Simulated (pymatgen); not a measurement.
# What a change of the lattice constants does to the lines of Ca₁₁InSb₉

Ca₁₁InSb₉, orthorhombic, space group Iba2 (No. 45); a = 11.918 Å, b = 12.632 Å and c = 16.815 Å (computed by DFT). Kinematic patterns for X-rays of 0.4959 Å, computed for this cell and for copies with all axes scaled by +1.0 % and +2.0 %.

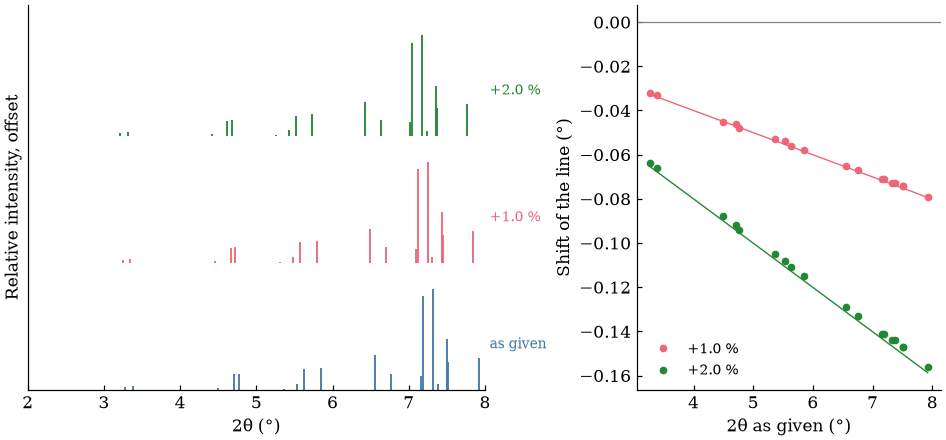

When every axis grows by 2.0 %, (110) at 3.28° moves by −0.06° and (132) at 7.92° by −0.16°. Differentiating Bragg's law gives Δ(2θ) = −2 tan θ · Δd/d (the curves on the right), so the same strain shifts lines at high angles most. That's why lattice constants are best taken from them. The structure is taken as given: this run doesn't tell whether it is the form that the compound takes at room conditions.

Measured cost of the runs behind these results (pymatgen, X-ray powder pattern, Ca11InSb9): 3 runs, 2.6 to 2.9 s each, on 1 thread of Arm Neoverse N1, shared host.
